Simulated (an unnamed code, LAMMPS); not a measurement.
# A frame of liquid Al2O3 from 2500 K, run at 600 K (95 atoms): a short ab initio trajectory

Aim: follow a frame of liquid Al2O3 from 2500 K, run at 600 K (95 atoms) for a short time with forces from DFT, then look at structure and electrons in the last frame.

Method: Kohn-Sham DFT, PBE, PAW (set soft_2), plane waves, in the unnamed code.

**1. Set-up**

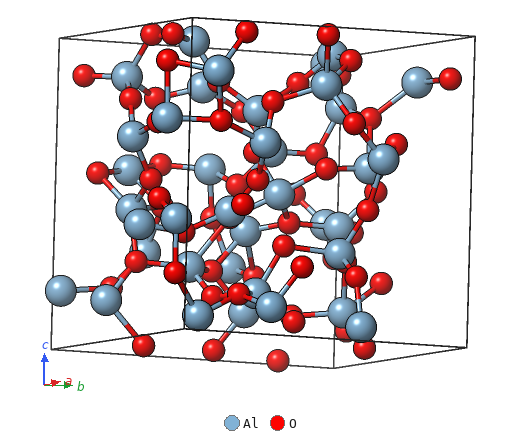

The starting structure, seen slightly off an axis (aluminium light blue, oxygen red). Bonds to atoms that aren't drawn are left out. Some periodic images of atoms are drawn too.

The cell holds 95 atoms: 38 Al and 57 O. Cell: a = 10.461 Å, b = 10.461 Å, c = 10.461 Å, α = 90.0°, β = 90.0°, γ = 90.0°. 95 atoms (38 Al, 57 O) placed at random at 2.81 g/cm³, melted at 4500 K for 20 ps at fixed volume with the Morse and Coulomb pair potential with partial charges (Pedone, Malavasi, Menziani, Cormack and Segre, J. Phys. Chem. B 110, 11780 (2006)). Snapshot at the end of a hold of 20 ps at 2500 K and fixed volume.

What the set-up can't give: The starting topology of bonds comes from the classical model. The cell was made at 2500 K but the dynamics is set to 600 K: the trajectory isn't one at 2500 K. Only the Γ point is sampled, in a cell whose shortest periodic width is 10 Å.

**2. Single point at the start**

The forces at the start show how far the geometry lies from a minimum of this functional.

Contents of input.yaml:

```yaml
crystal:
  lattice:
    - [10.4611, 0.0, 0.0]
    - [0.0, 10.4611, 0.0]
    - [0.0, 0.0, 10.4611]
  atoms:
    - { symbol: Al, position: [0.87532, 0.01949, 0.36457] }
    - { symbol: Al, position: [0.64019, 0.807, 0.58795] }
    - { symbol: Al, position: [0.52206, 0.54715, 0.49682] }
    - { symbol: Al, position: [0.03395, 0.3073, 0.32816] }
    [... 85 atom lines left out ...]
    - { symbol: O, position: [0.32196, 0.14143, 0.27007] }
    - { symbol: O, position: [0.39796, 0.64205, 0.41904] }
    - { symbol: O, position: [0.81574, 0.00276, 0.87557] }
    - { symbol: O, position: [0.98279, 0.41908, 0.22506] }
    - { symbol: O, position: [0.59438, 0.75326, 0.28752] }
    - { symbol: O, position: [0.22328, 0.55023, 0.78387] }
kpoints:
  mp_grid: { grid: [1, 1, 1] }
hamiltonian:
  xc: pbe
scf:
  occupations: { method: fermi_dirac, width: 0.025 }
output:
  forces: true
```

Launch:

```console
$ dft run input.yaml --threads 4 --pin off --max-ram 8192MiB --backend cpu --events-out ev --progress --plain --runs-dir out
```

It took 9.6 s on 4 threads of Arm Neoverse V1, shared host; peak memory 1.3 GiB.

The run gave:

* free energy: -52852.5394 eV
* free energy per atom: -556.3425 eV/atom
* SCF cycles: 10
* r.m.s. force component: 2.564 eV/Å
* longest force: 12.74 eV/Å
* Fermi energy: 5.928 eV

The r.m.s. force component of 2.6 eV/Å sets the starting point.

Neighbours are counted within 2.49 Å (O-Al).

Length of the force by element and coordination:

```csv
element,coordination,atoms,mean length of the force (eV/Å),spread,least,most
Al,all,38,4.24,2.29,0.0825,12.7
Al,3,3,4.98,1.25,3.50,6.56
Al,4,25,4.49,2.38,1.26,12.7
Al,5,10,3.41,2.08,0.0825,8.12
O,all,57,3.61,2.08,0.400,9.94
O,2,17,4.20,2.11,0.833,8.09
O,3,35,3.31,2.07,0.400,9.94
O,4,5,3.71,1.61,2.16,6.49
```

**3. Dynamics started at 600 K**

A Langevin thermostat couples each atom to a heat bath, at the price of damped dynamics. The time step is 1.0 fs.

Changes to input.yaml since step 2:

```diff
@@ -15 +15,8 @@
   forces: true
+md:
+  timestep: 1.0
+  n_steps: 400
+  ensemble: nvt_langevin
+  temperature: 600
+  initial_velocities: maxwell_boltzmann
+  seed: 9226
```

Run time: 43 min. Hardware: 4 threads; peak memory 1.4 GiB; 2.8 h of CPU time.

The program notes that it switched symmetry off.

The trajectory, sampled:

```csv
time (fs),T (K),potential (meV/atom)
0.0,594,0.0
27.0,1378,-158.2
53.0,1375,-202.8
80.0,1180,-217.2
107.0,986,-233.9
133.0,855,-251.1
160.0,883,-278.3
187.0,785,-290.2
213.0,739,-289.0
240.0,760,-296.6
267.0,687,-295.9
293.0,719,-305.6
320.0,660,-305.4
347.0,612,-304.6
373.0,645,-304.1
400.0,704,-319.0
```

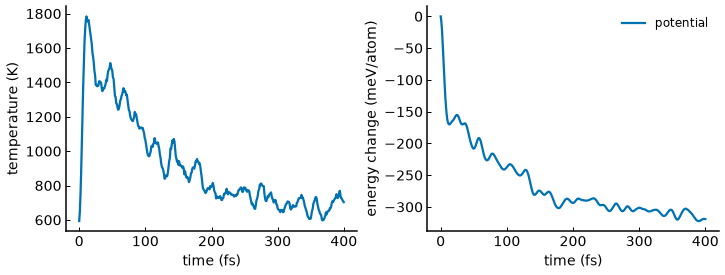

Temperature and energies against time.

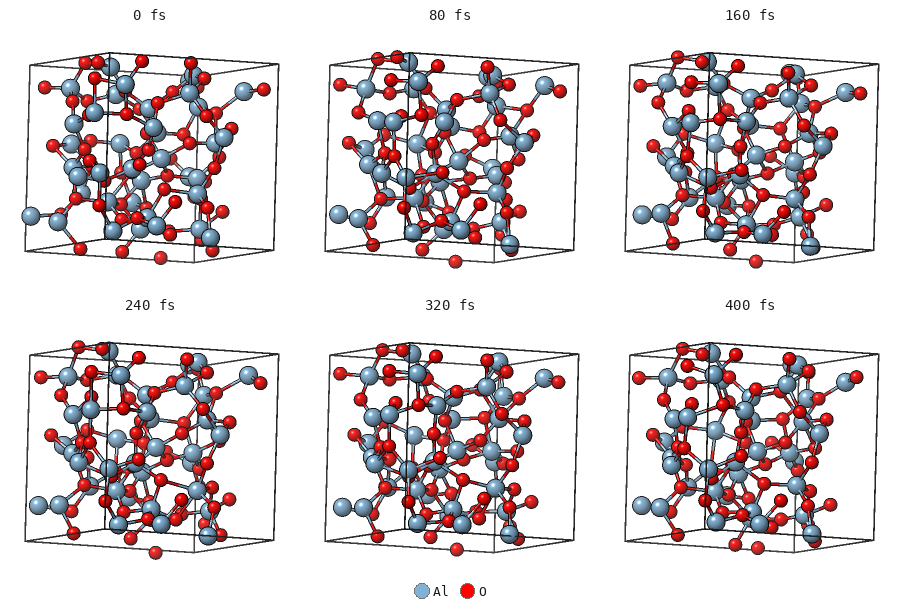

6 frames of the run. Bonds to atoms that aren't drawn are left out.

Mean square displacement from the first frame to the last: Al 0.30 Å², O 0.34 Å².

Mean square displacement against time lag:

```csv
time lag (fs),Al (Å²),O (Å²)
1.0,8.4e-5,1.4e-4
25.0,0.0345,0.0536
42.0,0.0603,0.0871
67.0,0.0915,0.123
92.0,0.112,0.146
108.0,0.119,0.154
133.0,0.128,0.164
158.0,0.136,0.176
175.0,0.144,0.182
200.0,0.154,0.193
```

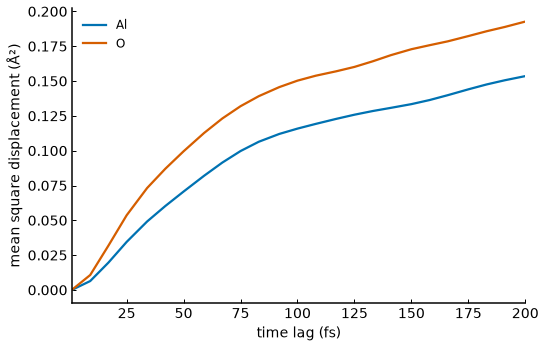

Mean square displacement, plotted against time lag.

Over the second half of 400 fs the temperature averages 714 K with swings of 51 K r.m.s. From first frame to last O has the largest mean square displacement, 0.34 Å² at the end; the farthest move is 1.34 Å. The mean temperature of 714 K lies well off the 600 K of the input, so the thermostat hasn't yet brought the run to equilibrium. The count of bonds goes from 159 in the first frame to 166 in the last, by one set of cutoffs: 6 pairs passed out of them and 13 came within. The run spans 0.40 ps, too short for its means to be equilibrium values.

**4. Distances and neighbours late in the run**

The g(r) is a mean over the second half; what follows it is taken at the last frame.

Bonds before and after, by the cutoffs listed below:

```csv
pair,bonds before,bonds after,mean before (Å),mean after (Å),spread before (Å),spread after (Å)
O-Al,159,166,1.856,1.863,0.212,0.138
```

Density 2.81 g/cm³, 12.05 Å³ an atom.

Mean of 14 frames. Pair distribution functions g(r), in bins of 0.2 Å:

```csv
r (Å),total,O-O,O-Al,Al-Al
1.50,0.01,0.00,0.02,0.00
1.70,2.04,0.00,4.25,0.00
1.90,2.37,0.00,4.94,0.00
2.10,0.37,0.00,0.76,0.00
2.30,0.16,0.22,0.17,0.00
2.50,0.45,1.02,0.12,0.16
2.70,0.90,1.88,0.18,0.83
2.90,1.41,2.67,0.31,1.86
3.10,1.40,2.06,0.49,2.65
3.30,1.12,1.09,0.77,2.25
3.50,0.96,0.78,1.04,1.11
3.70,0.86,0.66,1.12,0.52
3.90,0.83,0.50,1.23,0.39
4.10,1.00,0.55,1.48,0.57
4.30,1.07,0.60,1.54,0.71
4.50,1.09,0.76,1.43,0.84
4.70,1.03,0.94,1.14,0.92
4.90,0.97,1.17,0.77,1.12
5.10,0.93,1.25,0.63,1.12
```

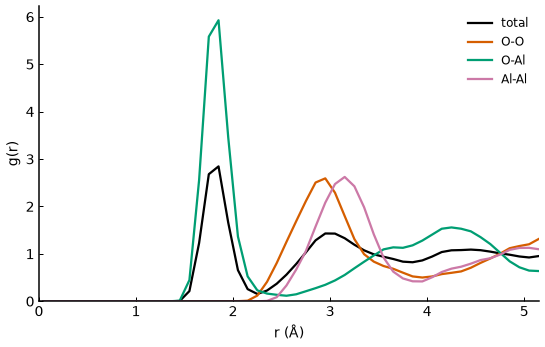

Pair distribution functions, lightly smoothed.

Bonds by pair of elements; cutoffs follow the first minimum of g(r), held within bounds set by covalent radii, and pairs that aren't listed don't count as bonded:

```csv
pair A-B,cutoff (Å),bonds,mean length (Å),spread (Å),shortest (Å),B about A,A about B
O-Al,2.49,166,1.86,0.138,1.63,2.91,4.37
```

How many atoms have how many bonded neighbours:

```csv
element,mean,2,3,4,5,6
Al,4.37,0,0,25,12,1
O,2.91,9,44,4,0,0
```

Bond angles (no mean is given where the spread exceeds 20°):

```csv
angle,count,mean (°),spread (°)
O-Al-O,285,-,-
Al-O-Al,165,116,18.1
```

Oxygen atoms by the number of network formers (Si, P, Ge, B, Al, As, Ga) bound to them:

```csv
network formers bound to O,O atoms,per cent
0,0,0
1,0,0
2,9,15.8
3,44,77.2
4,4,7
```

Network units: each former by its oxygen neighbours and how many of them bridge to another former:

```csv
former,O neighbours,bridging O,atoms
Al,4,4,25
Al,5,5,12
Al,6,6,1
```

Bond length by coordination (bonds to H left out):

```csv
element,coordination,atoms,mean bond length (Å)
Al,4,25,1.81
Al,5,12,1.92
Al,6,1,2.10
O,2,9,1.72
O,3,44,1.86
O,4,4,2.00
```

Rings of the network by King's shortest-path rule, up to 12 atoms, one path for each pair of neighbours; H, halogens, alkali and alkaline-earth atoms are left out, and the last column divides by all other atoms, bonded or not:

```csv
ring size (atoms),rings,per network atom
4,22,0.232
6,47,0.495
8,66,0.695
10,28,0.295
12,5,0.053
```

First main peaks of g(r), for some of the pairs, lie near 2.9 Å (O-O), 1.8 Å (O-Al) and 3.1 Å (Al-Al). Counting bonds as in the table, 66 % of Al atoms have 4 and 77 % of O atoms have 3 bonded neighbours. 16 % of the oxygens bridge two formers (Al) and 0 % are non-bridging; 77 % join three; 7 % join four. The commonest Al unit has 4 oxygens, 4 of them shared with other formers (25 of 38 atoms). Bonds at O atoms with 2 neighbours average 1.72 Å, against 2.00 Å at those with 4. Rings of 8 atoms are the most common (39 % of those counted); sizes run from 4 to 12, where the search stops.

**5. Single point at the last frame**

The last frame is solved again with fuller output, to read the electronic structure of a thermally displaced geometry.

Contents of input.yaml:

```yaml
crystal:
  lattice:
    - [10.4611, 0.0, 0.0]
    - [0.0, 10.4611, 0.0]
    - [0.0, 0.0, 10.4611]
  atoms:
    - { symbol: Al, position: [0.83825, 0.08923, 0.3371] }
    - { symbol: Al, position: [0.59832, 0.75255, 0.64936] }
    - { symbol: Al, position: [0.50581, 0.53059, 0.48151] }
    - { symbol: Al, position: [0.05338, 0.336, 0.30817] }
    [... 85 atom lines left out ...]
    - { symbol: O, position: [0.3519, 0.15659, 0.276] }
    - { symbol: O, position: [0.37203, 0.64172, 0.42814] }
    - { symbol: O, position: [0.81981, 0.95727, 0.88522] }
    - { symbol: O, position: [0.99878, 0.44627, 0.17912] }
    - { symbol: O, position: [0.63414, 0.78864, 0.27531] }
    - { symbol: O, position: [0.18785, 0.50288, 0.76522] }
kpoints:
  mp_grid: { grid: [1, 1, 1] }
hamiltonian:
  xc: pbe
scf:
  occupations: { method: fermi_dirac, width: 0.025 }
output:
  forces: true
  stress: true
  populations: true
  dos:
    method: { smearing: { sigma: 0.08 } }
    de: 0.1
    projected: { site_lists: { Al: [Al], O: [O] } }
  eigenvalues: true
  write_density: true
  write_potential: true
  volumetric_format: npy
  elf: true
```

Run time: 16 s. Hardware: 4 threads; peak memory 1.3 GiB.

Read from the output:

```yaml
free_energy: -52882.8486 eV
free_energy_per_atom: -556.6616 eV/atom
scf_cycles: 9
pressure: -2.202 GPa
r_m_s_force_component: 1.045 eV/Å
longest_force: 4.82 eV/Å
fermi_energy: 5.889 eV
spacing_of_highest_filled_and_lowest_empty_level: 2.475 eV
spilling_of_the_projection: 0.008648
```

Neighbours are counted within 2.49 Å (O-Al), the cutoffs taken from the dynamics.

Length of the force by element and coordination:

```csv
element,coordination,atoms,mean length of the force (eV/Å),spread,least,most
Al,all,38,1.69,0.780,0.174,3.75
Al,4,25,1.80,0.851,0.174,3.75
Al,5,12,1.53,0.564,0.782,2.55
Al,6,1,0.919,0,0.919,0.919
O,all,57,1.53,0.896,0.360,4.82
O,2,9,1.34,0.566,0.890,2.83
O,3,44,1.55,0.960,0.360,4.82
O,4,4,1.71,0.677,1.04,2.84
```

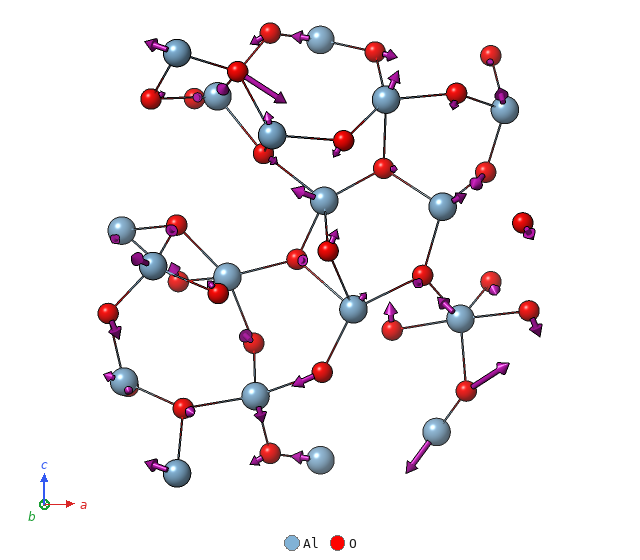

Forces as arrows; the longest in the cell is 4.82 eV/Å. Drawn is a slice 4 Å thick, seen along the normal of the ac plane. Bonds to atoms that aren't drawn are left out.

Löwdin charges by element and coordination (they lack the spilled electrons, 0.042 e an atom on average):

```csv
element,coordination,atoms,mean charge (e),spread,least,most
Al,all,38,1.34,0.0326,1.28,1.41
Al,4,25,1.36,0.0266,1.31,1.41
Al,5,12,1.31,0.023,1.28,1.35
Al,6,1,1.34,0,1.34,1.34
O,all,57,-0.827,0.0223,-0.876,-0.761
O,2,9,-0.856,0.0205,-0.876,-0.818
O,3,44,-0.825,0.0138,-0.848,-0.788
O,4,4,-0.784,0.0187,-0.813,-0.761
```

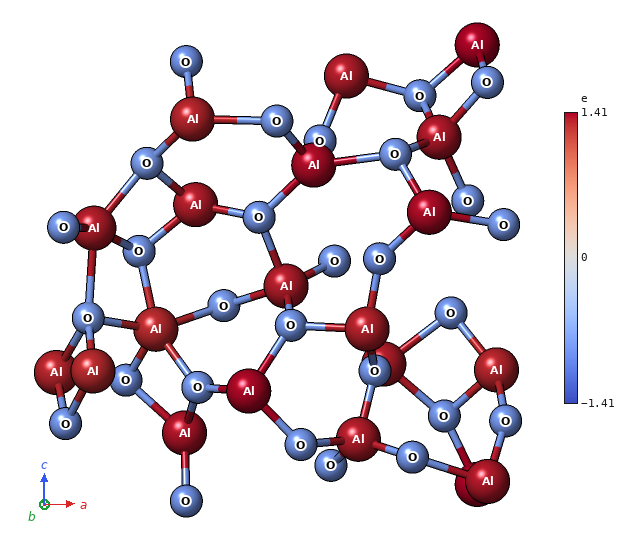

Atoms coloured by Löwdin charge. Drawn is a slice 4 Å thick, seen along the normal of the ac plane.

Density of states as counts of states in windows of 1 eV (from the Fermi level), total and the larger projections:

```csv
from (eV),to (eV),total,O p,Al p,Al s
-10,-9,0.0,0.0,0.0,0.0
-9,-8,12.3,9.0,0.9,2.1
-8,-7,33.4,25.0,2.8,4.7
-7,-6,44.8,34.8,5.6,3.0
-6,-5,55.5,45.8,6.7,1.5
-5,-4,63.9,56.3,5.3,0.8
-4,-3,64.9,60.1,2.9,0.4
-3,-2,53.7,51.0,1.5,0.2
-2,-1,13.4,12.8,0.4,0.0
-1,1,0.0,0.0,0.0,0.0
1,2,2.0,0.1,0.1,1.2
2,3,2.0,0.4,0.6,0.6
3,4,13.7,2.5,5.4,3.0
4,5,23.0,3.9,10.2,4.7
```

The curve was stored every 0.10 eV, coarse against its broadening of 0.08 eV, so these counts are rough.

Between -21 and -10 eV lie 114 more states.

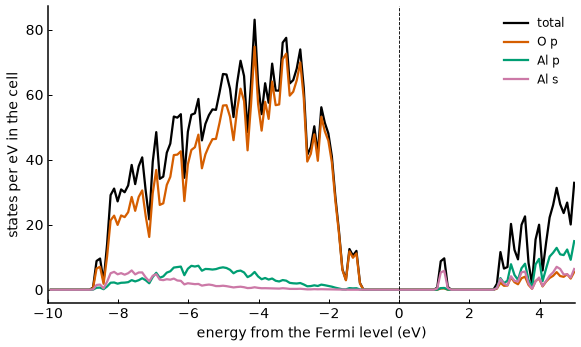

Total and projected density of states, with the broadening of the input.

The levels nearest the highest filled one (over half full), pooled over k-points and spins:

```csv
level less the highest filled one (eV),occupation
-0.679,2
-0.623,2
-0.561,2
-0.456,2
-0.169,2
0,2
2.47,0
4.15,0
4.40,0
4.48,0
4.68,0
4.78,0
```

Mean Löwdin charges: Al +1.34, O -0.83 e (they miss 0.86 % of the electrons, so they add up to more than the cell's charge). The largest share in the top eV of filled states is O p (96 % of the projected weight), and in the lowest eV of empty states Al s (62 % of the projected weight).

**6. Results**

```yaml
mean_temperature_second_half: 713.8 K
temperature_swing_second_half: 50.6 K
free_energy_per_atom: -556.6616 eV/atom
pressure: -2.202 GPa
r_m_s_force_component: 1.045 eV/Å
spacing_of_highest_filled_and_lowest_empty_level: 2.475 eV
wall_time_of_the_3_dft_runs: 44 min
```

Over the second half of 400 fs the temperature averages 714 K with swings of 51 K r.m.s. The mean temperature of 714 K lies well off the 600 K of the input, so the thermostat hasn't yet brought the run to equilibrium. The count of bonds goes from 159 in the first frame to 166 in the last, by one set of cutoffs: 6 pairs passed out of them and 13 came within. The run spans 0.40 ps, too short for its means to be equilibrium values. Counting bonds as in the table, 66 % of Al atoms have 4 and 77 % of O atoms have 3 bonded neighbours. 16 % of the oxygens bridge two formers (Al) and 0 % are non-bridging; 77 % join three; 7 % join four.

Between filled and empty levels lie 2.47 eV (at Γ alone); a semilocal functional tends to put such gaps too low. In a disordered cell it changes from sample to sample and from frame to frame.

**Limits.** The starting topology of bonds comes from the classical model; in DFT 6 of its 159 bonded pairs passed out of the cutoffs and 13 came within them. The pressure of -2.2 GPa is that of one thermal frame at a volume set beforehand, without the kinetic term.

[Logs are printed without paths, hosts, clocks, repeated set-up lines and the standing remarks that a program may print on its own settings, such as how far it seeks lower states.]

[Hosts, paths, dates, database ids (printed as entryN), source tags and the programs' standing remarks are cut or masked in the printed files.]
